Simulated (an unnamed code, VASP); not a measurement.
# Cross-check of CsI between VASP and the unnamed code

One calculation is typed for both programs; each brings its own data sets and cutoff. How far apart do they land?

Program: the unnamed code. Level of theory: plane waves, with VASP 6.6.1 beside it; band structure at LDA, band structure at PBE and dielectric response at LDA. Results are calculated unless marked as measured.

### 1. Starting point

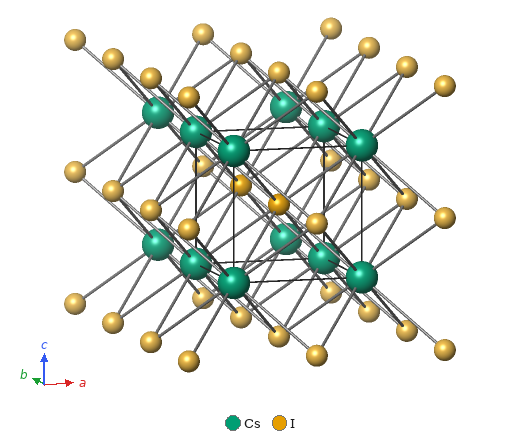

The starting structure, seen slightly off an axis (caesium teal, iodine orange). 1×2×1 cells are drawn. Some periodic images of atoms are drawn too.

Structure file:

```cif
data_structure
_symmetry_space_group_name_H-M 'P 1'
_symmetry_Int_Tables_number 1
_cell_length_a 4.5667
_cell_length_b 4.5667
_cell_length_c 4.5667
_cell_angle_alpha 90.000
_cell_angle_beta 90.000
_cell_angle_gamma 90.000
_cell_volume 95.24
loop_
_atom_site_label
_atom_site_type_symbol
_atom_site_fract_x
_atom_site_fract_y
_atom_site_fract_z
_atom_site_occupancy
Cs1 Cs 0.00000 0.00000 0.00000 1
I2 I 0.50000 0.50000 0.50000 1
```

### 2. VASP: band structure, LDA

Levels along a path test the potential and the projectors away from the mesh points.

Lines of VASP's logs that name or quote its potential files are left out.

File INCAR:

```
SYSTEM = CsI
PREC = Accurate
ENCUT = 350
EDIFF = 1E-06
NELM = 100
ISMEAR = 0
SIGMA = 0.03
LREAL = .FALSE.
ALGO = Normal
GGA = CA
NBANDS = 20
LORBIT = 11
LWAVE = .FALSE.
LCHARG = .FALSE.
KPAR = 4
```

File POSCAR:

```
CsI
1.0
    4.5667000000      0.0000000000      0.0000000000
    0.0000000000      4.5667000000      0.0000000000
    0.0000000000      0.0000000000      4.5667000000
Cs I
1 1
Direct
    0.0000000000      0.0000000000      0.0000000000
    0.5000000000      0.5000000000      0.5000000000
```

File KPOINTS:

```
Automatic mesh
0
Gamma
6 6 6
0 0 0
```

File KPOINTS_OPT:

```
Line mode
10
Line-mode
Reciprocal
  0.00000000   0.00000000   0.00000000 GAMMA
  0.00000000   0.50000000   0.00000000 X

  0.00000000   0.50000000   0.00000000 X
  0.50000000   0.50000000   0.00000000 M

  0.50000000   0.50000000   0.00000000 M
  0.00000000   0.00000000   0.00000000 GAMMA

  0.00000000   0.00000000   0.00000000 GAMMA
  0.50000000   0.50000000   0.50000000 R

  0.50000000   0.50000000   0.50000000 R
  0.00000000   0.50000000   0.00000000 X

  0.50000000   0.50000000   0.00000000 M
  0.50000000   0.50000000   0.50000000 R
```

Potentials, in the order of the species: Cs_sv and I (LDA family, release 64).

Command:

```sh
mpirun -np 4 vasp_std
```

Numbers of over 12 decimals in the logs are rounded to 6 here.

The program printed:

```text
[banner, memory and clock lines left out]
running    4 mpi-ranks, on    1 nodes
 distrk:  each k-point on    1 cores,    4 groups
 distr:  one band on    1 cores,    1 groups

 POSCAR found type information on POSCAR CsI
 POSCAR found :  2 types and       2 ions
 LDA part: xc-table for (Slater(with rela. corr.)+CA(PZ))
 , standard interpolation
 POSCAR, INCAR and KPOINTS ok, starting setup
 FFT: planning ... GRIDC
 FFT: planning ... GRID_SOFT
 FFT: planning ... GRID
 WAVECAR not read
 entering main loop
       N       E                     dE             d eps       ncg     rms          rms(c)
DAV:   1     0.654350056630E+02    0.65435E+02   -0.48346E+03   800   0.497E+02
DAV:   2    -0.101088613302E+01   -0.66446E+02   -0.61760E+02  1064   0.106E+02
DAV:   3    -0.622300115711E+01   -0.52121E+01   -0.51897E+01   992   0.303E+01
DAV:   4    -0.629173576424E+01   -0.68735E-01   -0.68727E-01  1112   0.409E+00
DAV:   5    -0.629185881716E+01   -0.12305E-03   -0.12305E-03   956   0.155E-01    0.157E+00
DAV:   6    -0.617324653490E+01    0.11861E+00   -0.49444E-02   916   0.110E+00    0.106E+00
DAV:   7    -0.614313267754E+01    0.30114E-01   -0.45721E-02   932   0.981E-01    0.481E-01
DAV:   8    -0.614248247038E+01    0.65021E-03   -0.84603E-03   896   0.347E-01    0.655E-02
DAV:   9    -0.614228082166E+01    0.20165E-03   -0.28606E-04   932   0.923E-02    0.411E-02
DAV:  10    -0.614230127999E+01   -0.20458E-04   -0.11490E-04   896   0.378E-02    0.312E-02
DAV:  11    -0.614229020044E+01    0.11080E-04   -0.44463E-05   876   0.251E-02    0.657E-03
DAV:  12    -0.614228867601E+01    0.15244E-05   -0.38097E-06   916   0.915E-03    0.405E-03
DAV:  13    -0.614228862386E+01    0.52150E-07   -0.35761E-07   504   0.225E-03
   1 F= -.61422886E+01 E0= -.61422886E+01  d E =-.135991E-11
 Start KPOINTS_OPT (optional k-point list driver)
k-point batch [1-20\60]
       N       E                     dE             ncg
DAV:   1    -0.504366176629E+03   -0.51254E+04      800
DAV:   2    -0.184077972246E+04   -0.13364E+04     1016
DAV:   3    -0.194429580648E+04   -0.10352E+03      992
DAV:   4    -0.194564190372E+04   -0.13461E+01     1008
DAV:   5    -0.194565190824E+04   -0.10005E-01      912
DAV:   6    -0.194565222258E+04   -0.31435E-03     1108
DAV:   7    -0.194565222489E+04   -0.23059E-05      812
DAV:   8    -0.194565222497E+04   -0.78021E-07      664
[...]
k-point batch [41-60\60]
       N       E                     dE             ncg
DAV:   1    -0.663393391917E+03   -0.84758E+04      800
DAV:   2    -0.191394532306E+04   -0.12506E+04     1096
DAV:   3    -0.200605945462E+04   -0.92114E+02     1016
DAV:   4    -0.200722429251E+04   -0.11648E+01     1136
DAV:   5    -0.200722796224E+04   -0.36697E-02      976
DAV:   6    -0.200722805649E+04   -0.94254E-04     1148
DAV:   7    -0.200722805757E+04   -0.10781E-05      860
DAV:   8    -0.200722805762E+04   -0.45120E-07      636
```

Parts of OUTCAR (step 2):

```text
ion  position               nearest neighbor table
   1  0.000  0.000  0.000-
   2  0.500  0.500  0.500-

  LATTYP: Found a simple cubic cell.
 ALAT       =     4.5667000000

 Subroutine GETGRP returns: Found 48 space group operations
 (whereof 48 operations were pure point group operations)

The static configuration has the point symmetry O_h .

 Found     20 irreducible k-points:

   k-points           NKPTS =     20   k-points in BZ     NKDIM =     20   number of bands    NBANDS=     20

   dimension x,y,z NGX =    28 NGY =   28 NGZ =   28
   dimension x,y,z NGXF=    56 NGYF=   56 NGZF=   56

   ENCUT  =  350.0 eV  25.72 Ry    5.07 a.u.   6.97  6.97  6.97*2*pi/ulx,y,z

   NELECT =      16.0000    total number of electrons

 k-points in reciprocal lattice and weights: Automatic mesh
   0.00000000  0.00000000  0.00000000       0.005
   0.16666667  0.00000000  0.00000000       0.028
   0.33333333  0.00000000  0.00000000       0.028
   0.50000000  0.00000000  0.00000000       0.014
   0.16666667  0.16666667  0.00000000       0.056
   0.33333333  0.16666667  0.00000000       0.111
   0.50000000  0.16666667  0.00000000       0.056
   0.33333333  0.33333333  0.00000000       0.056
   0.50000000  0.33333333  0.00000000       0.056
[...]
0.50000000  0.50000000  0.33333333       0.028
   0.50000000  0.50000000  0.50000000       0.005

 average (electrostatic) potential at core
       1 -48.1684       2 -93.8346

 E-fermi :   0.7859

 k-point     1 :       0.0000    0.0000    0.0000
  band No.  band energies     occupation
    ...
      4      -6.3760      2.00000
      5      -6.3760      2.00000
      6       0.5648      2.00000
      7       0.5648      2.00000
      8       0.5648      2.00000
      9       4.1926      0.00000
     10       4.6185      0.00000
     11       4.6185      0.00000
     12       8.3306      0.00000
     13       8.3306      0.00000
    ...

 k-point     2 :       0.1667    0.0000    0.0000
  band No.  band energies     occupation
    ...
      4      -6.3593      2.00000
      5      -6.3593      2.00000
      6       0.0631      2.00000
      7       0.5250      2.00000
      8       0.5250      2.00000
      9       4.7846      0.00000
     10       4.7948      0.00000
     11       5.2389      0.00000
     12       8.2364      0.00000
     13       8.2364      0.00000
    ...

 k-point     3 :       0.3333    0.0000    0.0000
  band No.  band energies     occupation
    ...
      4      -6.3255      2.00000
      5      -6.3255      2.00000
      6      -0.6729      2.00000
      7       0.4426      2.00000
      8       0.4426      2.00000
      9       5.2395      0.00000
     10       5.9963      0.00000
     11       6.5477      0.00000
     12       8.0482      0.00000
     13       8.2517      0.00000
    ...

  Total       -0.8128062     -0.8128062     -0.8128062     -0.0000000      0.0000000     -0.0000000
  in kB      -13.6738283    -13.6738283    -13.6738283     -0.0000000      0.0000000     -0.0000000
  external PRESSURE =     -13.6738283 kB  Pullay stress =       0.0000000 kB

  energy-cutoff  :      350.00
  volume of cell :       95.24
      direct lattice vectors                 reciprocal lattice vectors
     4.566700000  0.000000000  0.000000000     0.218976504  0.000000000  0.000000000
     0.000000000  4.566700000  0.000000000     0.000000000  0.218976504  0.000000000
     0.000000000  0.000000000  4.566700000     0.000000000  0.000000000  0.218976504

 POSITION                                       TOTAL-FORCE (eV/Angst)
 -----------------------------------------------------------------------------------
      0.00000      0.00000      0.00000         0.000000      0.000000      0.000000
      2.28335      2.28335      2.28335         0.000000      0.000000      0.000000
 -----------------------------------------------------------------------------------
    total drift:                               -0.000000      0.000000      0.000000

  FREE ENERGIE OF THE ION-ELECTRON SYSTEM (eV)
  ---------------------------------------------------
  free  energy   TOTEN  =        -6.1422886239 eV

  energy  without entropy=       -6.1422886239  energy(sigma->0) =       -6.14228862

 total charge
# of ion       s       p       d       tot
------------------------------------------
    1        1.839   4.678   0.031   6.548
    2        1.501   2.822   0.002   4.325
--------------------------------------------------
tot          3.340   7.499   0.033  10.873

[... 3 further parts left out ...]
```

The run ends at a pressure of -1.37 GPa.

### 3. The unnamed code: band structure, LDA

The unnamed code runs on its default PAW (the set named soft_2) files.

The same cell, functional (in two slightly different forms), mesh and smearing now go to the unnamed code, which takes its cutoff from its data sets.

File input.yaml:

```yaml
crystal:
  lattice:
    - [4.5667, 0.0, 0.0]
    - [0.0, 4.5667, 0.0]
    - [0.0, 0.0, 4.5667]
  atoms:
    - { symbol: Cs, position: [0.0, 0.0, 0.0] }
    - { symbol: I, position: [0.5, 0.5, 0.5] }
hamiltonian:
  xc: lda
  pseudopotentials: { kind: paw }
kpoints:
  mp_grid: { grid: [6, 6, 6] }
  band_path:
    path:
      - [0.0, 0.0, 0.0]
      - [0.0, 0.11111, 0.0]
      - [0.0, 0.22222, 0.0]
      - [0.0, 0.33333, 0.0]
      - [0.0, 0.44444, 0.0]
      - [0.0, 0.5, 0.0]
      - [0.11111, 0.5, 0.0]
      - [0.22222, 0.5, 0.0]
      - [0.33333, 0.5, 0.0]
      - [0.44444, 0.5, 0.0]
      - [0.5, 0.5, 0.0]
      - [0.38889, 0.38889, 0.0]
      - [0.27778, 0.27778, 0.0]
      - [0.16667, 0.16667, 0.0]
      - [0.05556, 0.05556, 0.0]
      - [0.0, 0.0, 0.0]
      - [0.11111, 0.11111, 0.11111]
      - [0.22222, 0.22222, 0.22222]
      - [0.33333, 0.33333, 0.33333]
      - [0.44444, 0.44444, 0.44444]
      - [0.5, 0.5, 0.5]
      - [0.38889, 0.5, 0.38889]
      - [0.27778, 0.5, 0.27778]
      - [0.16667, 0.5, 0.16667]
      - [0.05556, 0.5, 0.05556]
      - [0.5, 0.5, 0.0]
      - [0.5, 0.5, 0.11111]
      - [0.5, 0.5, 0.22222]
      - [0.5, 0.5, 0.33333]
      - [0.5, 0.5, 0.5]
    npoints: 1
scf:
  occupations: { method: gaussian, width: 0.03 }
  n_extra_bands: 7
output:
  forces: true
  stress: true
  eigenvalues: true
  write_density: true
  write_potential: true
  elf: true
  volumetric_format: npy
```

Command:

```sh
dft run input.yaml --threads 2 --pin off --max-ram 4608MiB --backend cpu --events-out ev --progress --plain --runs-dir out
```

The program printed:

```text
scf.n_extra_bands = 7 over 13 filled bands (N_el = 26.0): the run solves 20 bands
Engine: dft, aarch64-unknown-linux-gnu
Pseudopotentials: kind: paw
Pseudopotential: Cs, paw, valence charge 9, recommended cutoff 420 eV (normal), Cs.paw
Pseudopotential: I, paw, valence charge 17, recommended cutoff 420 eV (normal), I.paw
Functional definition: SPW92
  exchange = slater_x
  correlation = pw_c
Crystal: 2 atoms, lattice volume = 95.237 Å³
Basis set: ecut = 420 eV, 1863 PW (Γ)
Bands: 20, of which v1, the nominal top of the filled ones, is band 13 counted from 1 (12 counted from 0)
Symmetry: 48 space group operations
Space group: Pm-3m (ITA 221), of the structure as read, at distance tolerance 4.6e-5 Å
k-points: 20 of 216
Non-local potential: Cs, projectors of the file, l = 0: 3, l = 1: 2, l = 2: 2, l = 3: 2
Non-local potential: I, projectors of the file, l = 0: 2, l = 1: 2, l = 2: 2, l = 3: 2
PAW form: soft (Blöchl's): semilocal exchange-correlation on the pseudo side does not see the compensation charge
PAW frozen core: Cs, regenerated for the run's functional, and the local potential with it (the file was generated under x = pbe(κ = 0.804, μ = 0.219515), c = pbe(β = 0.066725))
PAW frozen core: I, regenerated for the run's functional, and the local potential with it (the file was generated under x = pbe(κ = 0.804, μ = 0.219515), c = pbe(β = 0.066725))
PAW one-centre angular grid: Cs, 194 points (default); XC on 64 Gauss nodes
PAW one-centre angular grid: I, 590 points (default); XC on 64 Gauss nodes
Initial density: superposition of atomic densities (neutral atoms: chi_scale 0, normalization atom), corrected by the library's trained network
Initial wavefunctions: pseudopotential atomic-orbital guess
Functional: x = slater, c = lda
SCF iter   1: F=—  HF=-12863.856326 eV  |F-HF|=—  |Δ(HF+E_count)|=         —  Δρ=3.59e-3  dr2=7.09e-3  ethr=1.77e-3  ⟨swp⟩=9.2  Hψ=2442  notcnv=0
preconditioner: auto → Resta (q_TF=auto, 2.197 Å⁻¹)  ε∞=2.5  [insulator: Δε(μ)=3.503 eV  Ē_g=11.683 eV  σ=0.030 eV  W_gap=1.00  n_scr=18 (ndim 8)  ℏωp=14.2 eV  f_vac=0.025  D(μ)=0.00/eV (n_scr^D=0)  ε∞_Penn≈2.5]
SCF iter   2: F=—  HF=-12863.855263 eV  |F-HF|=—  |Δ(HF+E_count)|=   1.06e-3  Δρ=1.93e-3  dr2=2.10e-3  ethr=2.73e-5  ⟨swp⟩=2.9  Hψ=788  notcnv=0  defer=28
SCF iter   3: F=—  HF=-12863.855236 eV  |F-HF|=—  |Δ(HF+E_count)|=   2.69e-5  Δρ=1.81e-4  dr2=4.27e-5  ethr=8.06e-6  ⟨swp⟩=1.2  Hψ=395  notcnv=0  defer=28
SCF iter   4: F=—  HF=-12863.855259 eV  |F-HF|=—  |Δ(HF+E_count)|=   2.28e-5  Δρ=4.99e-5  dr2=2.99e-6  ethr=1.64e-7  ⟨swp⟩=2.0  Hψ=461  notcnv=0  defer=28
iter 5 did not close the SCF: its close was put off for the readings that it lacked (scf_convergence_deferred on its scf_iter line)
SCF iter   5: F=-12863.855259 eV  HF=-12863.855259 eV  |F-HF|=5.54e-8  |Δ(HF+E_count)|=   4.56e-8  Δρ=9.13e-6  dr2=8.43e-8  ethr=1.15e-8  ⟨swp⟩=2.8  Hψ=640  notcnv=0  defer=28
SCF iter   6: F=-12863.855259 eV  HF=-12863.855259 eV  |F-HF|=1.86e-9  |Δ(HF+E_count)|=   7.13e-8  Δρ=1.51e-6  dr2=2.10e-9  ethr=3.24e-10  ⟨swp⟩=11.5  Hψ=2746  notcnv=0
SCF 1 converged in 6 iterations: F = -12863.855259 eV  dr2 = 2.10e-9
  greatest PAW one-centre occupation: 1.000 electrons in one spin orbital (limit 2), on the I atom at site 1 (counted from 0), in its partial waves of l = 2
NSCF: frozen V_eff on 30 k-points
SCF converged after 6 iterations
Free energy (F): -12863.855259 eV
Harris-Foulkes:  -12863.855259 eV  (|F-HF|=1.86e-9)
Internal energy: -12863.855259 eV  (E = F + TS)
E sigma→0 (E₀):  -12863.855259 eV
Fermi energy:    5.463420 eV
--- Per-component energies (eV) ---
  E_band       = -441.602477
  E_kinetic    = 332.402197
  E_local      = -2455.771505  (includes V_loc(G=0)·N_el)
  E_nonlocal   = -52.723396
  E_hartree    = 1217.125291
  E_xc         = -300.509304
  E_vxc        = -255.830728  (∫ρ·V_xc dr)
  E_paw        = -9563.440282  (= ΣΔE_a)
  E_vpaw       = -443.930147  (= ΣTr[D̂ρ^β])
  E_aug_tail   = 0.000077  (compensation charges beyond the density's cutoff)
  E_ewald      = -2041.990108
  E_core_change = 1.051771  (= ΣΔE_core)
  E_smearing   = -0.000000  (= −TS)
  E_closure    = -0.000000  (closes the sum)
  Σ components = -12863.855259   (vs F -12863.855259, Δ=0.00e0)
--- Forces (eV/Å), atoms counted from 1 ---
  atom   1  Cs    -0.00000000     0.00000000    -0.00000000
  atom   2  I      0.00000000     0.00000000    -0.00000000
  max |Σ_I F_I| component: 1.45e-29 eV/Å
--- Stress (GPa, compression-positive) ---
       -1.407225       0.000000       0.000000
        0.000000      -1.407225       0.000000
        0.000000       0.000000      -1.407225
  P = ⅓ Tr σ = -1.4072 GPa (-14.072 kbar)
--- Band table (eV; the first three rows and the last of 20) ---
  k-point 0: bands = [... 9 lower, -3.3240, 3.6107, 3.6107, 3.6107, 7.2283, 7.6886, 7.6886, 11.4179, ... 3 higher]
  k-point 1: bands = [... 9 lower, -3.3074, 3.1115, 3.5724, 3.5724, 7.8343, 7.8529, 8.2997, 11.3056, ... 3 higher]
  k-point 2: bands = [... 9 lower, -3.2736, 2.3788, 3.4930, 3.4930, 8.3054, 9.0393, 9.6001, 11.0169, ... 3 higher]
  k-point 19: bands = [... 9 lower, -3.5906, 2.3588, 2.3588, 2.3588, 10.6713, 10.6713, 10.6713, 11.4481, ... 3 higher]
```

Elapsed: 3.6 s, on 2 threads of Arm Neoverse N1, shared host; peak memory 0.35 GiB; 6.5 s of CPU time.

In the SCF lines HF is the Harris–Foulkes energy and dr2 the Hartree energy of the density residual, in eV; the loop may stop once dr2 is under the threshold and the program's other checks hold. Hψ counts applications of the Hamiltonian.

### 4. Side by side

Known differences besides the PAW data sets themselves: the two LDA forms differ slightly; the data sets hold 26 valence electrons in the unnamed code (default PAW (the set named soft_2) files) and 16 in VASP; the cutoff is 420 eV in the unnamed code and 350 eV in VASP; the unnamed code makes its cores anew for this functional, VASP keeps those of its LDA data sets. Total energies have different zeros and are not compared.

Compared:

```
                     quantity  unnamed  VASP  difference
               pressure (GPa)   -1.41  -1.37       -0.04
gap over the path points (eV)   3.530  3.537      -0.007
```

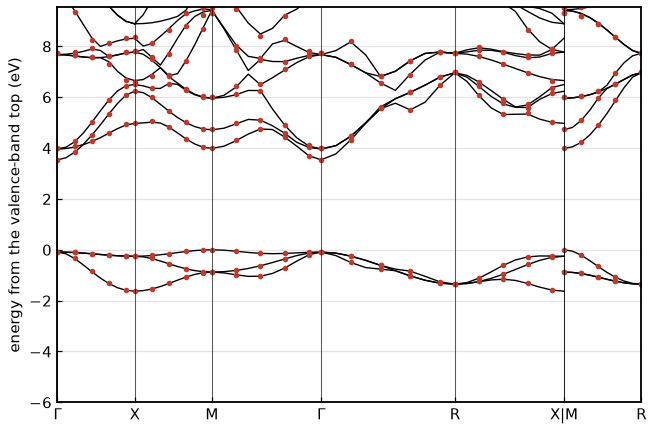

Bands from VASP (lines) and levels from the unnamed code (dots). Dots without a line are higher empty bands that the VASP plot leaves out.

Levels at points of the path, from each program's valence-band top (eV; 4 filled, then empty):

```
k (reciprocal lattice)                                 unnamed                                    VASP
     0.000 0.000 0.000  -7.02 -0.09 -0.09 -0.09 3.53 3.99 3.99  -7.03 -0.09 -0.09 -0.09 3.54 3.96 3.96
     0.000 0.111 0.000  -7.01 -0.34 -0.10 -0.10 3.83 4.06 4.27  -7.02 -0.34 -0.11 -0.11 3.83 4.04 4.25
     0.000 0.222 0.000  -7.00 -0.85 -0.15 -0.15 4.28 4.50 5.02  -7.00 -0.86 -0.16 -0.16 4.25 4.50 5.01
     0.000 0.333 0.000  -6.97 -1.32 -0.20 -0.20 4.61 5.34 5.90  -6.98 -1.33 -0.21 -0.21 4.58 5.34 5.89
     0.000 0.444 0.000  -6.96 -1.58 -0.24 -0.24 4.94 6.09 6.46  -6.97 -1.59 -0.25 -0.25 4.91 6.09 6.45
     0.000 0.500 0.000  -6.96 -1.62 -0.25 -0.25 5.00 6.24 6.51  -6.96 -1.63 -0.26 -0.26 4.97 6.24 6.50
     0.111 0.500 0.000  -6.95 -1.53 -0.34 -0.22 5.05 5.99 6.35  -6.96 -1.54 -0.35 -0.23 5.02 5.98 6.35
     0.222 0.500 0.000  -6.94 -1.32 -0.54 -0.15 4.85 5.46 6.53  -6.95 -1.32 -0.55 -0.16 4.83 5.45 6.54
     0.333 0.500 0.000  -6.92 -1.06 -0.74 -0.07 4.38 5.01 6.29  -6.93 -1.07 -0.75 -0.07 4.36 5.00 6.27
     0.444 0.500 0.000  -6.91 -0.89 -0.86 -0.01 4.05 4.77 6.03  -6.92 -0.90 -0.86 -0.01 4.03 4.75 5.99
```

Among the levels compared (up to four filled and three empty ones at each point), filled levels agree within 13 meV and empty ones within 33 meV. The unnamed code's pressure holds a Pulay correction of 0.01 GPa; VASP's holds none.

[end of part 1 of 2]

[Lines on the potential files, build, host, timing and source positions are cut from VASP's logs without a mark.]

[Logs are printed without paths, hosts, clocks, repeated set-up lines and the standing remarks that a program may print on its own settings, such as how far it seeks lower states.]

[Hosts, paths, dates, database ids (printed as entryN), source tags and the programs' standing remarks are cut or masked in the printed files.]
